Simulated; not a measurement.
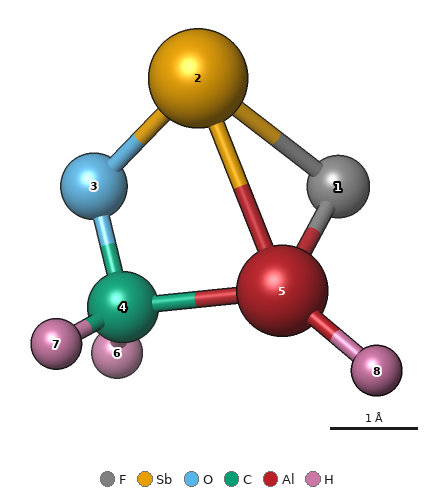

Figure 1. The structure as given in the input (ball-and-stick view, seen at a tilt; atoms are numbered from 1 in the order of the input). Sticks mark near contacts.

# CH$_{3}$AlFOSb: molecular dynamics (part 1 of 2)

- system: CH$_{3}$AlFOSb
- method: RKS BLYP-d4/def2-SVP

The geometry comes from this level: PBE0-D4/def2-TZVP. Figures and captions count atoms from 1; the log counts them from 0 in places.

### Output
```
Functional definition: BLYP
  name "BLYP"
  cite "Becke, Phys. Rev. A 38, 3098 (1988) doi:10.1103/PhysRevA.38.3098"
  cite "Lee, Yang & Parr, Phys. Rev. B 37, 785 (1988) doi:10.1103/PhysRevB.37.785"
  parameter beta = 0.0042
  parameter a = 0.04918
  parameter b = 0.132
  parameter c = 0.2533
  parameter d = 0.349
  exchange = b88_x(beta = beta)
  correlation = lyp_c(a = a, b = b, c = c, d = d)
1132 factors; their error is unknown
mean field evaluation 1: about -18963.8081 eV, gradient 7.2e1 eV
mean field evaluation 2: about -18790.0839 eV, gradient 2.3e2 eV
mean field evaluation 4: about -18974.1488 eV, gradient 3.0e1 eV
mean field evaluation 8: about -18975.7861 eV, gradient 1.8e-1 eV
mean field evaluation 16: about -18975.7376 eV, gradient 7.6e-4 eV
mean field -18975.73764098 eV, -697.3454960890 hartree, gradient 6.5e-5 eV, S^2 0.000000; 0 other end points of the search recorded, 0 dependent functions left out
the calculation of the forces begins
reference -18975.73797561 eV, -697.3455083864 hartree; 31, 31 occupied and 70, 70 virtual orbitals, 1132 factors
md step     0: t =     0.00 fs  T =   700.0 K  F+E_penalty+E_count = -18976.21518872 eV  E_kin = 0.542892 eV  conserved = -18975.67229672 eV  (29 SCF iters)
these checks for a lower state are left out or cut short: starts, cluster_reference, orbital_swaps, neighbouring_geometries, increment
1132 factors; their error is unknown
mean field -18975.73528250 eV, -697.3454094164 hartree, gradient 2.2e-5 eV, S^2 0.000000; 0 other end points of the search recorded, 0 dependent functions left out
the calculation of the forces begins
reference -18975.73561668 eV, -697.3454216974 hartree; 31, 31 occupied and 70, 70 virtual orbitals, 1132 factors
md step     1: t =     0.50 fs  T =   696.9 K  F+E_penalty+E_count = -18976.21284349 eV  E_kin = 0.540507 eV  conserved = -18975.67233637 eV  (32 SCF iters, 3 dispersion substeps)
[... from here on the SCF iterations and repeated set-up lines of each step are left out, up to the last step ...]
md step     2: t =     1.00 fs  T =   672.6 K  F+E_penalty+E_count = -18976.19377471 eV  E_kin = 0.521605 eV  conserved = -18975.67217012 eV  (32 SCF iters, 3 dispersion substeps)
md step     3: t =     1.50 fs  T =   629.9 K  F+E_penalty+E_count = -18976.16038872 eV  E_kin = 0.488523 eV  conserved = -18975.67186724 eV  (32 SCF iters, 3 dispersion substeps)
md step     4: t =     2.00 fs  T =   574.8 K  F+E_penalty+E_count = -18976.11730542 eV  E_kin = 0.445808 eV  conserved = -18975.67150265 eV  (32 SCF iters, 3 dispersion substeps)
md step     5: t =     2.50 fs  T =   514.6 K  F+E_penalty+E_count = -18976.07019898 eV  E_kin = 0.399072 eV  conserved = -18975.67113882 eV  (33 SCF iters, 3 dispersion substeps)
md step     6: t =     3.00 fs  T =   456.4 K  F+E_penalty+E_count = -18976.02479179 eV  E_kin = 0.353991 eV  conserved = -18975.67082437 eV  (33 SCF iters, 3 dispersion substeps)
md step     7: t =     3.50 fs  T =   406.8 K  F+E_penalty+E_count = -18975.98606219 eV  E_kin = 0.315508 eV  conserved = -18975.67059358 eV  (34 SCF iters, 3 dispersion substeps)
md step     8: t =     4.00 fs  T =   370.4 K  F+E_penalty+E_count = -18975.95766320 eV  E_kin = 0.287250 eV  conserved = -18975.67047210 eV  (34 SCF iters, 3 dispersion substeps)
md step     9: t =     4.50 fs  T =   349.6 K  F+E_penalty+E_count = -18975.94152293 eV  E_kin = 0.271135 eV  conserved = -18975.67047272 eV  (33 SCF iters, 3 dispersion substeps)
md step    10: t =     5.00 fs  T =   344.5 K  F+E_penalty+E_count = -18975.93764313 eV  E_kin = 0.267165 eV  conserved = -18975.67059408 eV  (34 SCF iters, 3 dispersion substeps)
md step    11: t =     5.50 fs  T =   352.6 K  F+E_penalty+E_count = -18975.94411730 eV  E_kin = 0.273450 eV  conserved = -18975.67082179 eV  (34 SCF iters, 3 dispersion substeps)
md step    12: t =     6.00 fs  T =   369.4 K  F+E_penalty+E_count = -18975.95740143 eV  E_kin = 0.286482 eV  conserved = -18975.67112059 eV  (33 SCF iters, 3 dispersion substeps)
md step    13: t =     6.50 fs  T =   389.1 K  F+E_penalty+E_count = -18975.97291579 eV  E_kin = 0.301743 eV  conserved = -18975.67142984 eV  (34 SCF iters, 3 dispersion substeps)
md step    14: t =     7.00 fs  T =   405.8 K  F+E_penalty+E_count = -18975.98603672 eV  E_kin = 0.314696 eV  conserved = -18975.67166347 eV  (34 SCF iters, 3 dispersion substeps)
md step    15: t =     7.50 fs  T =   415.3 K  F+E_penalty+E_count = -18975.99344578 eV  E_kin = 0.322115 eV  conserved = -18975.67172767 eV  (34 SCF iters, 3 dispersion substeps)
md step    16: t =     8.00 fs  T =   417.1 K  F+E_penalty+E_count = -18975.99453618 eV  E_kin = 0.323453 eV  conserved = -18975.67156190 eV  (33 SCF iters, 3 dispersion substeps)
md step    17: t =     8.50 fs  T =   414.6 K  F+E_penalty+E_count = -18975.99220923 eV  E_kin = 0.321574 eV  conserved = -18975.67120251 eV  (32 SCF iters, 3 dispersion substeps)
md step    18: t =     9.00 fs  T =   415.2 K  F+E_penalty+E_count = -18975.99218388 eV  E_kin = 0.322035 eV  conserved = -18975.67081110 eV  (32 SCF iters, 3 dispersion substeps)
md step    19: t =     9.50 fs  T =   426.3 K  F+E_penalty+E_count = -18976.00047687 eV  E_kin = 0.330628 eV  conserved = -18975.67061406 eV  (32 SCF iters, 3 dispersion substeps)
md step    20: t =    10.00 fs  T =   451.5 K  F+E_penalty+E_count = -18976.02002297 eV  E_kin = 0.350143 eV  conserved = -18975.67075890 eV  (32 SCF iters, 3 dispersion substeps)
md step    21: t =    10.50 fs  T =   487.8 K  F+E_penalty+E_count = -18976.04853139 eV  E_kin = 0.378340 eV  conserved = -18975.67119947 eV  (32 SCF iters, 3 dispersion substeps)
md step    22: t =    11.00 fs  T =   526.9 K  F+E_penalty+E_count = -18976.07918093 eV  E_kin = 0.408606 eV  conserved = -18975.67172809 eV  (32 SCF iters, 3 dispersion substeps)
md step    23: t =    11.50 fs  T =   558.2 K  F+E_penalty+E_count = -18976.10370262 eV  E_kin = 0.432896 eV  conserved = -18975.67211920 eV  (34 SCF iters, 3 dispersion substeps)
md step    24: t =    12.00 fs  T =   573.8 K  F+E_penalty+E_count = -18976.11578562 eV  E_kin = 0.445017 eV  conserved = -18975.67225339 eV  (34 SCF iters, 3 dispersion substeps)
md step    25: t =    12.50 fs  T =   570.6 K  F+E_penalty+E_count = -18976.11298302 eV  E_kin = 0.442506 eV  conserved = -18975.67213970 eV  (34 SCF iters, 3 dispersion substeps)
md step    26: t =    13.00 fs  T =   550.2 K  F+E_penalty+E_count = -18976.09671781 eV  E_kin = 0.426698 eV  conserved = -18975.67186054 eV  (34 SCF iters, 3 dispersion substeps)
md step    27: t =    13.50 fs  T =   517.8 K  F+E_penalty+E_count = -18976.07110010 eV  E_kin = 0.401602 eV  conserved = -18975.67151361 eV  (34 SCF iters, 3 dispersion substeps)
md step    28: t =    14.00 fs  T =   480.2 K  F+E_penalty+E_count = -18976.04143612 eV  E_kin = 0.372442 eV  conserved = -18975.67117722 eV  (34 SCF iters, 3 dispersion substeps)
md step    29: t =    14.50 fs  T =   444.1 K  F+E_penalty+E_count = -18976.01297261 eV  E_kin = 0.344414 eV  conserved = -18975.67090335 eV  (34 SCF iters, 3 dispersion substeps)
these checks for a lower state are left out or cut short: starts, cluster_reference, orbital_swaps, neighbouring_geometries, increment
1132 factors; their error is unknown
mean field -18975.51214179 eV, -697.3372091466 hartree, gradient 1.7e-5 eV, S^2 0.000000; 0 other end points of the search recorded, 0 dependent functions left out
the calculation of the forces begins
reference -18975.51247748 eV, -697.3372214831 hartree; 31, 31 occupied and 70, 70 virtual orbitals, 1132 factors
1132 factors; their error is unknown
mean field evaluation 256: about -18748.8185 eV, gradient 2.3e2 eV
mean field -18975.51214179 eV, -697.3372091466 hartree, gradient 1.7e-5 eV, S^2 0.000000; 2 other end points of the search recorded, 0 dependent functions left out
the calculation of the forces begins
reference -18975.51247748 eV, -697.3372214831 hartree; 31, 31 occupied and 70, 70 virtual orbitals, 1132 factors
md step    30: t =    15.00 fs  T =   414.9 K  F+E_penalty+E_count = -18975.99003089 eV  E_kin = 0.321809 eV  conserved = -18975.67072256 eV  (45 SCF iters, 3 dispersion substeps)
```

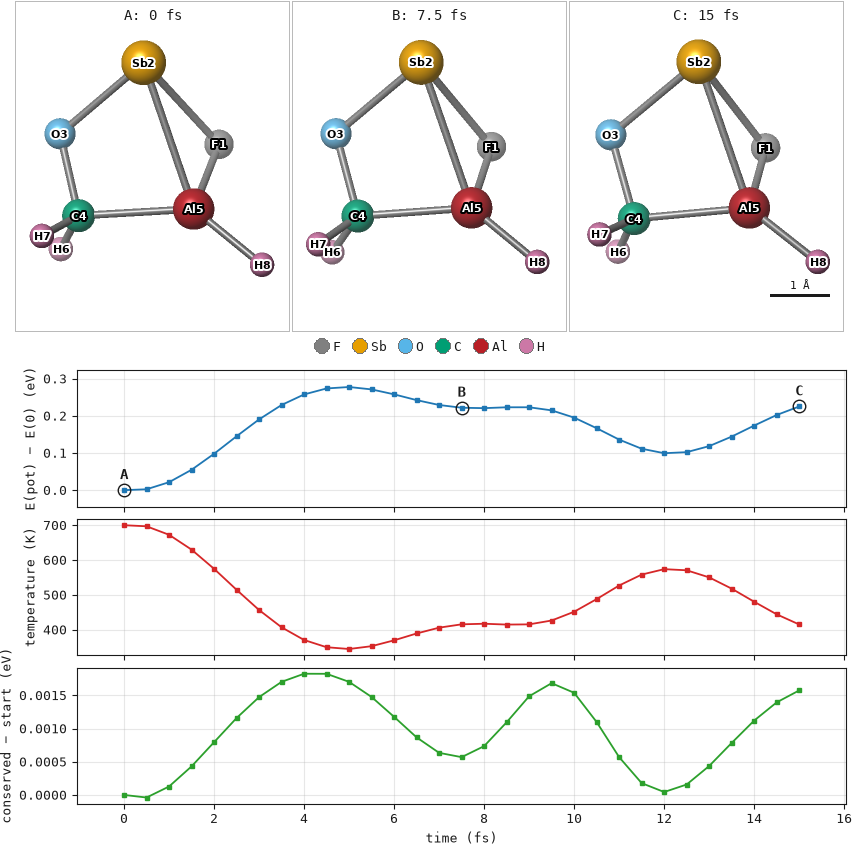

Figure 2. Frames of the molecular dynamics (ball-and-stick, seen at a tilt) above the curves, on which the letters mark them. The trajectory kept here has 31 frames over 15 fs. The temperature starts at 700 K, ranges from 344 to 700 K and averages 479 K over the second half. The potential energy ends 0.225 eV above its first value. The conserved quantity stays within 0.0019 eV. After an unweighted best fit of the last frame on the first, the root-mean-square displacement is 0.11 Å.

```
Total energy: -18975.99036658 eV, -697.3547835835 hartree
Atom 0 at    -1.442633    -1.134082    -0.289255 Å, force    -1.391178    -0.813613    -0.463976 eV/Å
Atom 1 at     0.644282    -2.034319    -0.598943 Å, force     0.549992    -0.055662    -0.563947 eV/Å
Atom 2 at     0.886612    -0.150497    -1.367367 Å, force    -0.180489    -0.280025     0.624592 eV/Å
Atom 3 at     0.435281     0.862793    -0.336941 Å, force    -0.112927     0.540477    -0.986111 eV/Å
Atom 4 at    -0.567391    -0.289048     0.972283 Å, force     0.412345     0.913071     1.188554 eV/Å
Atom 5 at    -0.226554     1.613808    -0.974532 Å, force     1.376310    -0.735288     1.263397 eV/Å
Atom 6 at     1.400472     1.264623     0.096853 Å, force    -0.699368     0.519244    -0.475935 eV/Å
Atom 7 at    -1.124842    -0.138400     2.503578 Å, force     0.045316    -0.088203    -0.586574 eV/Å
Dipole moment:     0.153750    -0.257792     0.225552 e Å
```

### Trajectory as extended XYZ (Å, eV, eV/Å), 31 frames, from step=0 to step=30
```
8
Properties=species:S:1:pos:R:3:forces:R:3 step=0 time_fs=0.0 energy=-18976.21519 temperature=700.0
F    -1.4906   -1.2460   -0.2304   -0.6745  -0.1696  -0.2788
Sb    0.6401   -2.0135   -0.6108    0.3283  -1.9616   0.2709
O     0.9165   -0.2096   -1.2890    0.3494   0.9784  -0.9338
C     0.5096    0.8214   -0.3420   -0.1468   0.0902   0.2772
Al   -0.5669   -0.2548    0.9460    0.0197   0.2985   0.6313
H    -0.0471    1.5770   -0.9085   -0.2629   0.4325  -0.2710
H     1.4109    1.3135    0.0401    0.4565   0.3133   0.1961
H    -1.2803   -0.0450    2.3388   -0.0697   0.0182   0.1081
8
Properties=species:S:1:pos:R:3:forces:R:3 step=1 time_fs=0.5 energy=-18976.21284 temperature=696.9
F    -1.4866   -1.2411   -0.2313   -0.7532  -0.2254  -0.3217
Sb    0.6401   -2.0137   -0.6104    0.3526  -1.9614   0.2581
O     0.9149   -0.2098   -1.2908    0.3604   1.0382  -0.8893
C     0.5063    0.8179   -0.3408   -0.3101   0.6306  -0.0096
Al   -0.5676   -0.2568    0.9459    0.1293   0.3320   0.5327
H    -0.0420    1.6001   -0.9143   -0.0880  -0.0217  -0.0218
H     1.4005    1.3317    0.0377    0.4618   0.1673   0.1918
H    -1.2661   -0.0496    2.3320   -0.1528   0.0405   0.2598
8
Properties=species:S:1:pos:R:3:forces:R:3 step=2 time_fs=1.0 energy=-18976.19377 temperature=672.6
F    -1.4826   -1.2362   -0.2321   -0.8313  -0.2815  -0.3650
Sb    0.6401   -2.0140   -0.6100    0.3765  -1.9567   0.2437
O     0.9133   -0.2098   -1.2928    0.3690   1.0944  -0.8402
C     0.5031    0.8145   -0.3396   -0.3950   1.1605  -0.2558
Al   -0.5683   -0.2589    0.9459    0.2368   0.3648   0.4349
H    -0.0371    1.6232   -0.9201    0.0520  -0.4447   0.2007
H     1.3913    1.3503    0.0358    0.4254   0.0008   0.1706
H    -1.2521   -0.0542    2.3258   -0.2333   0.0624   0.4111
8
Properties=species:S:1:pos:R:3:forces:R:3 step=3 time_fs=1.5 energy=-18976.16039 temperature=629.9
F    -1.4788   -1.2314   -0.2330   -0.9085  -0.3376  -0.4083
Sb    0.6401   -2.0143   -0.6096    0.4001  -1.9468   0.2274
O     0.9118   -0.2096   -1.2949    0.3748   1.1448  -0.7874
C     0.4997    0.8114   -0.3384   -0.4045   1.6518  -0.4524
Al   -0.5689   -0.2609    0.9459    0.3392   0.3980   0.3446
H    -0.0321    1.6452   -0.9254    0.1483  -0.8133   0.3830
H     1.3831    1.3689    0.0343    0.3587  -0.1799   0.1380
H    -1.2388   -0.0587    2.3206   -0.3081   0.0829   0.5551
8
Properties=species:S:1:pos:R:3:forces:R:3 step=4 time_fs=2.0 energy=-18976.11730 temperature=574.8
F    -1.4751   -1.2266   -0.2339   -0.9847  -0.3931  -0.4516
Sb    0.6401   -2.0147   -0.6092    0.4236  -1.9311   0.2092
O     0.9103   -0.2092   -1.2971    0.3777   1.1874  -0.7315
C     0.4963    0.8086   -0.3373   -0.3524   2.0862  -0.5997
Al   -0.5696   -0.2628    0.9459    0.4335   0.4323   0.2688
H    -0.0267    1.6653   -0.9298    0.2007  -1.1162   0.5204
H     1.3757    1.3870    0.0332    0.2754  -0.3663   0.1002
H    -1.2262   -0.0629    2.3167   -0.3736   0.1008   0.6843
8
Properties=species:S:1:pos:R:3:forces:R:3 step=5 time_fs=2.5 energy=-18976.07020 temperature=514.6
F    -1.4715   -1.2219   -0.2349   -1.0598  -0.4478  -0.4946
Sb    0.6401   -2.0151   -0.6088    0.4470  -1.9091   0.1888
O     0.9089   -0.2087   -1.2994    0.3775   1.2201  -0.6733
C     0.4928    0.8062   -0.3363   -0.2575   2.4525  -0.7034
Al   -0.5702   -0.2647    0.9459    0.5168   0.4687   0.2145
H    -0.0209    1.6827   -0.9330    0.2133  -1.3505   0.6134
H     1.3690    1.4043    0.0323    0.1892  -0.5490   0.0636
H    -1.2145   -0.0669    2.3144   -0.4266   0.1150   0.7909
8
Properties=species:S:1:pos:R:3:forces:R:3 step=6 time_fs=3.0 energy=-18976.02479 temperature=456.4
F    -1.4681   -1.2172   -0.2360   -1.1334  -0.5012  -0.5369
Sb    0.6401   -2.0155   -0.6084    0.4704  -1.8803   0.1663
O     0.9076   -0.2080   -1.3019    0.3744   1.2416  -0.6133
C     0.4892    0.8043   -0.3355   -0.1376   2.7440  -0.7701
Al   -0.5707   -0.2666    0.9460    0.5869   0.5083   0.1882
H    -0.0145    1.6969   -0.9346    0.1920  -1.5179   0.6649
H     1.3627    1.4203    0.0315    0.1118  -0.7189   0.0330
H    -1.2038   -0.0706    2.3140   -0.4645   0.1245   0.8680
8
Properties=species:S:1:pos:R:3:forces:R:3 step=7 time_fs=3.5 energy=-18975.98606 temperature=406.8
F    -1.4648   -1.2126   -0.2371   -1.2051  -0.5529  -0.5782
Sb    0.6402   -2.0160   -0.6080    0.4937  -1.8444   0.1415
O     0.9063   -0.2071   -1.3044    0.3688   1.2506  -0.5522
C     0.4856    0.8030   -0.3348   -0.0074   2.9561  -0.8057
Al   -0.5712   -0.2684    0.9461    0.6420   0.5515   0.1944
H    -0.0077    1.7075   -0.9347    0.1418  -1.6209   0.6783
H     1.3567    1.4346    0.0308    0.0518  -0.8685   0.0120
H    -1.1942   -0.0741    2.3157   -0.4854   0.1285   0.9099
8
Properties=species:S:1:pos:R:3:forces:R:3 step=8 time_fs=4.0 energy=-18975.95766 temperature=370.4
F    -1.4617   -1.2081   -0.2383   -1.2747  -0.6026  -0.6183
Sb    0.6402   -2.0165   -0.6076    0.5168  -1.8012   0.1145
O     0.9050   -0.2060   -1.3070    0.3607   1.2465  -0.4904
C     0.4820    0.8022   -0.3343    0.1233   3.0852  -0.8137
Al   -0.5717   -0.2702    0.9462    0.6815   0.5987   0.2355
H    -0.0006    1.7141   -0.9332    0.0665  -1.6615   0.6559
H     1.3508    1.4467    0.0302    0.0147  -0.9919   0.0028
H    -1.1858   -0.0772    2.3196   -0.4888   0.1268   0.9135
8
Properties=species:S:1:pos:R:3:forces:R:3 step=9 time_fs=4.5 energy=-18975.94152 temperature=349.6
F    -1.4587   -1.2036   -0.2396   -1.3416  -0.6498  -0.6567
Sb    0.6403   -2.0171   -0.6071    0.5396  -1.7507   0.0855
O     0.9039   -0.2047   -1.3097    0.3505   1.2290  -0.4284
C     0.4784    0.8021   -0.3340    0.2489   3.1268  -0.7949
Al   -0.5720   -0.2720    0.9463    0.7059   0.6496   0.3114
H     0.0067    1.7168   -0.9301   -0.0317  -1.6394   0.5986
H     1.3450    1.4565    0.0295    0.0036  -1.0849   0.0062
H    -1.1785   -0.0800    2.3257   -0.4751   0.1194   0.8783
```

Cost: the run behind this (8 atoms in its input) took 29 s (wall time) on 4 threads of Arm Neoverse V2. Launch command: `dft run in.yaml --threads 4 --pin off --events-out ev --progress --plain --max-ram 10444MiB`. The host was shared with other jobs. The program was a development build.
